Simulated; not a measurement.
## Run report: TlF, band-structure calculation (part 1 of 2)

The run: band-structure calculation of TlF (slab, 16 atoms in the cell). Method and program: DFT PBEsol, scalar-relativistic, plane waves, PAW, no spin polarisation.

The structure derives from an entry of the Crystallography Open Database. It belongs to a series of runs on one base structure; here: bands of the relaxed slab. Figures and captions count atoms from 1; the log counts them from 0 in places.

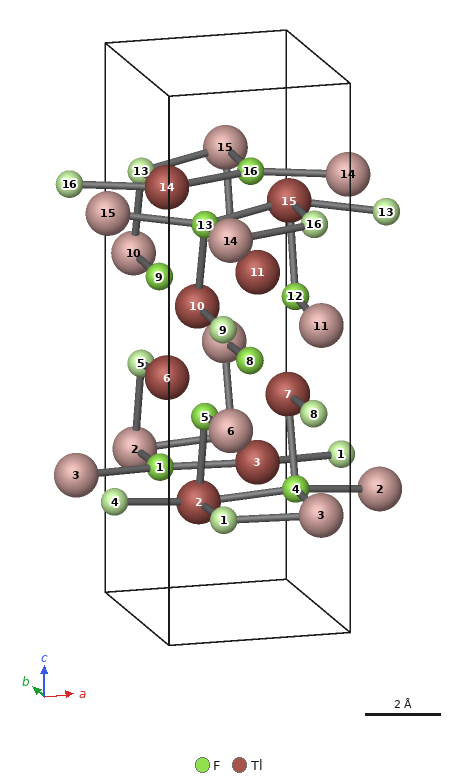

Figure 1. The structure as given in the input (ball-and-stick view of the cell of the calculation, with the vacuum cut short, seen slightly off an axis; neighbours outside the cell are drawn fainter; atoms are numbered from 1 in the order of the input).

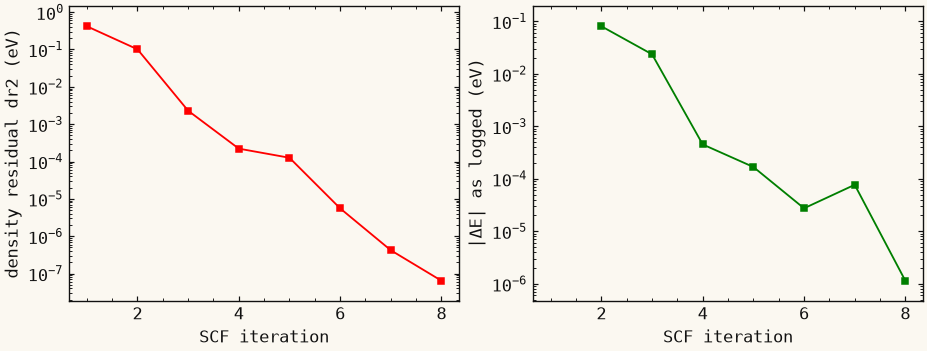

Figure 2. Convergence of the self-consistent field: density residual dr2 and size of the energy change against the SCF iteration. The residual falls at every step.

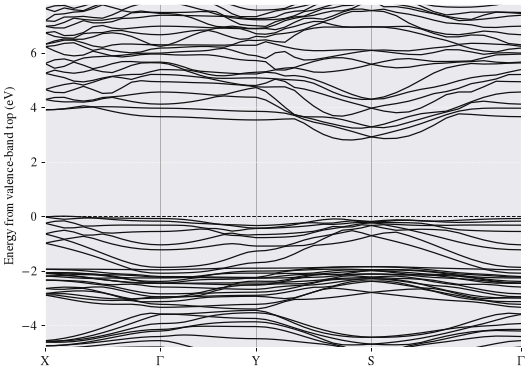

Figure 3. Band structure along X–Γ–Y–S–Γ, with energies from the valence-band top. There is a gap of 2.79 eV on this path, indirect, from between X and Γ to between Y and S.

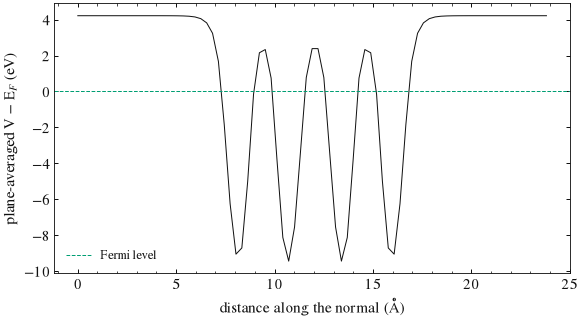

Figure 4. Plane average of the electrostatic potential energy of an electron across the cell, from the Fermi level. The vacuum level lies 4.22 eV above the Fermi level.

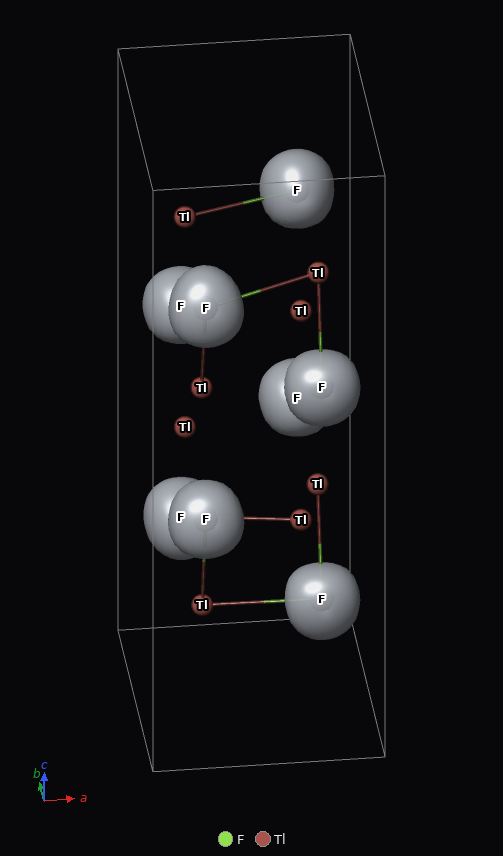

Figure 5. Isosurface of the electron localisation function at 0.65 (grey), seen at an oblique angle. Only the valence region is drawn (cores and ρ < 0.01 e/Å³ removed). Sticks mark near contacts. Counts are for one cell; the picture repeats the cell along the surface.  Values along the shortest contacts: Tl–F (2.40 Å): the ELF is about 0.15 at the midpoint, which marks a largely ionic contact. Tl–F (2.45 Å): the ELF is about 0.15 at the midpoint, as expected for ionic bonding with no shared pair. Core electrons are frozen (PAW), so the fields are smoothed inside the atomic spheres.

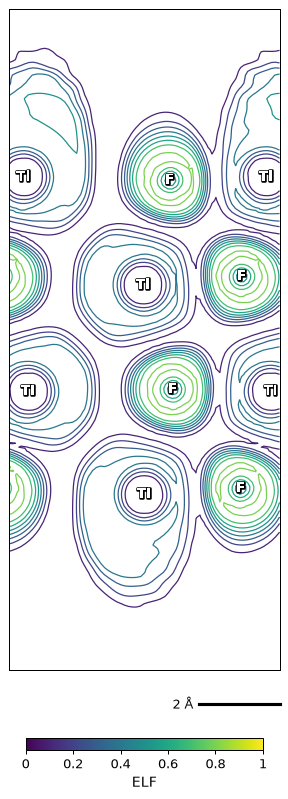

Figure 6. Electron localisation function on the (100) plane of the calculation cell, a cut from vacuum to vacuum. The section cuts through Tl and F sites. Tl–F (2.42 Å): the ELF is about 0.15 at the midpoint, which marks ionic bonding with no shared pair. Tl–F (2.45 Å): the ELF is about 0.15 at the midpoint, which marks ionic bonding with no shared pair. Tl–F (2.54 Å): the ELF is about 0.10 at the midpoint, as expected for ionic bonding with no shared pair.

These pictures come from the run below.

## Input file
```yaml
crystal:
  lattice:
    - [5.0384889274, 0.0, 0.0]
    - [0.0, 6.0558342857, 0.0]
    - [0.0, 0.0, 24.1226674108]
  atoms:
    - { symbol: F, position: [0.25, 0.8503309142, 0.3348682911] }
    - { symbol: Tl, position: [0.25, 0.2466383398, 0.3317133075] }
    - { symbol: Tl, position: [0.75, 0.7442055337, 0.3394440655] }
    - { symbol: F, position: [0.75, 0.1431093201, 0.3454961605] }
    - { symbol: F, position: [0.25, 0.1469776266, 0.4351222299] }
    - { symbol: Tl, position: [0.25, 0.7405522753, 0.4436182881] }
    - { symbol: Tl, position: [0.75, 0.266571104, 0.4461635356] }
    - { symbol: F, position: [0.75, 0.8616151816, 0.448364266] }
    - { symbol: F, position: [0.25, 0.8616151067, 0.5516357643] }
    - { symbol: Tl, position: [0.25, 0.2665710767, 0.5538364669] }
    - { symbol: Tl, position: [0.75, 0.7405521915, 0.5563817064] }
    - { symbol: F, position: [0.75, 0.1469775202, 0.5648777571] }
    - { symbol: F, position: [0.25, 0.1431092195, 0.6545038442] }
    - { symbol: Tl, position: [0.25, 0.7442054025, 0.6605559471] }
    - { symbol: Tl, position: [0.75, 0.2466383099, 0.6682866816] }
    - { symbol: F, position: [0.75, 0.8503308778, 0.665131688] }
basis:
  ecutwfc: 420
kpoints:
  mp_grid: { grid: [5, 5, 1] }
  band_path:
    path: [[0.5, 0, 0], [0, 0, 0], [0, 0.5, 0], [0.5, 0.5, 0], [0, 0, 0]]
    npoints: 12
hamiltonian:
  xc: pbesol
scf:
  occupations: { method: gaussian, width: 0.05 }
  n_extra_bands: 38
output:
  forces: true
  eigenvalues: true
  populations: true
  fatbands: true
  write_density: true
  write_potential: true
  elf: true
  volumetric_format: npy
efield:
  axis: 3
  dipole_correction: true
  ramp_width: 0.04
```

Command:
```bash
dft run input.yaml --threads 4 --pin off --max-ram 10240MiB --backend cpu --events-out ev --progress --plain --runs-dir out
```

## The program's output
```
scf.n_extra_bands = 38 over 80 filled bands (N_el = 160.0): the run solves 118 bands
Engine: dft, aarch64-unknown-linux-gnu
Pseudopotentials: kind: paw
Pseudopotential: F, paw, valence charge 7, recommended cutoff 420 eV (normal), F.paw
Pseudopotential: Tl, paw, valence charge 13, recommended cutoff 420 eV (normal), Tl.paw
Functional definition: PBEsol
  exchange = pbesol_x
  correlation = pbesol_c
Crystal: 16 atoms, lattice volume = 736.037 Å³
Basis set: ecut = 420 eV, 14413 PW (Γ), exchange–correlation on 72×90×324 points (8 copies of the dense FFT grid, shifted against one another)
Bands: 118, of which v1, the nominal top of the filled ones, is band 80 counted from 1 (79 counted from 0)
Symmetry: 2 space group operations
k-points: 9 of 25 (time reversal used)
Non-local potential: F, projectors of the file, l = 0: 2, l = 1: 2, l = 2: 1
Non-local potential: Tl, projectors of the file, l = 0: 2, l = 1: 2, l = 2: 2, l = 3: 1
PAW form: soft (Blöchl's): semilocal exchange-correlation on the pseudo side does not see the compensation charge
PAW frozen core: F, regenerated for the run's functional, and the local potential with it (the file was generated under x = pbe(κ = 0.804, μ = 0.2195149727645171), c = pbe(β = 0.06672455060314922))
PAW frozen core: Tl, regenerated for the run's functional, and the local potential with it (the file was generated under x = pbe(κ = 0.804, μ = 0.2195149727645171), c = pbe(β = 0.06672455060314922))
PAW one-centre angular grid: F, 110 points (default); XC on 64 Gauss nodes
PAW one-centre angular grid: Tl, 590 points (default); XC on 64 Gauss nodes
Initial density: superposition of atomic densities (neutral atoms: chi_scale 0, normalization atom), corrected by the library's trained network
Initial wavefunctions: pseudopotential atomic-orbital guess
Functional: x = pbesol(κ = 0.804, μ = 0.12345679012345678), c = pbesol(β = 0.046)
```

The PBEsol single point behind this (16 atoms in its input) took 4.2 min (wall time) on 4 threads of Arm Neoverse V1, with a peak memory of 3.6 GiB. The host was shared with other jobs. The program was a development build.
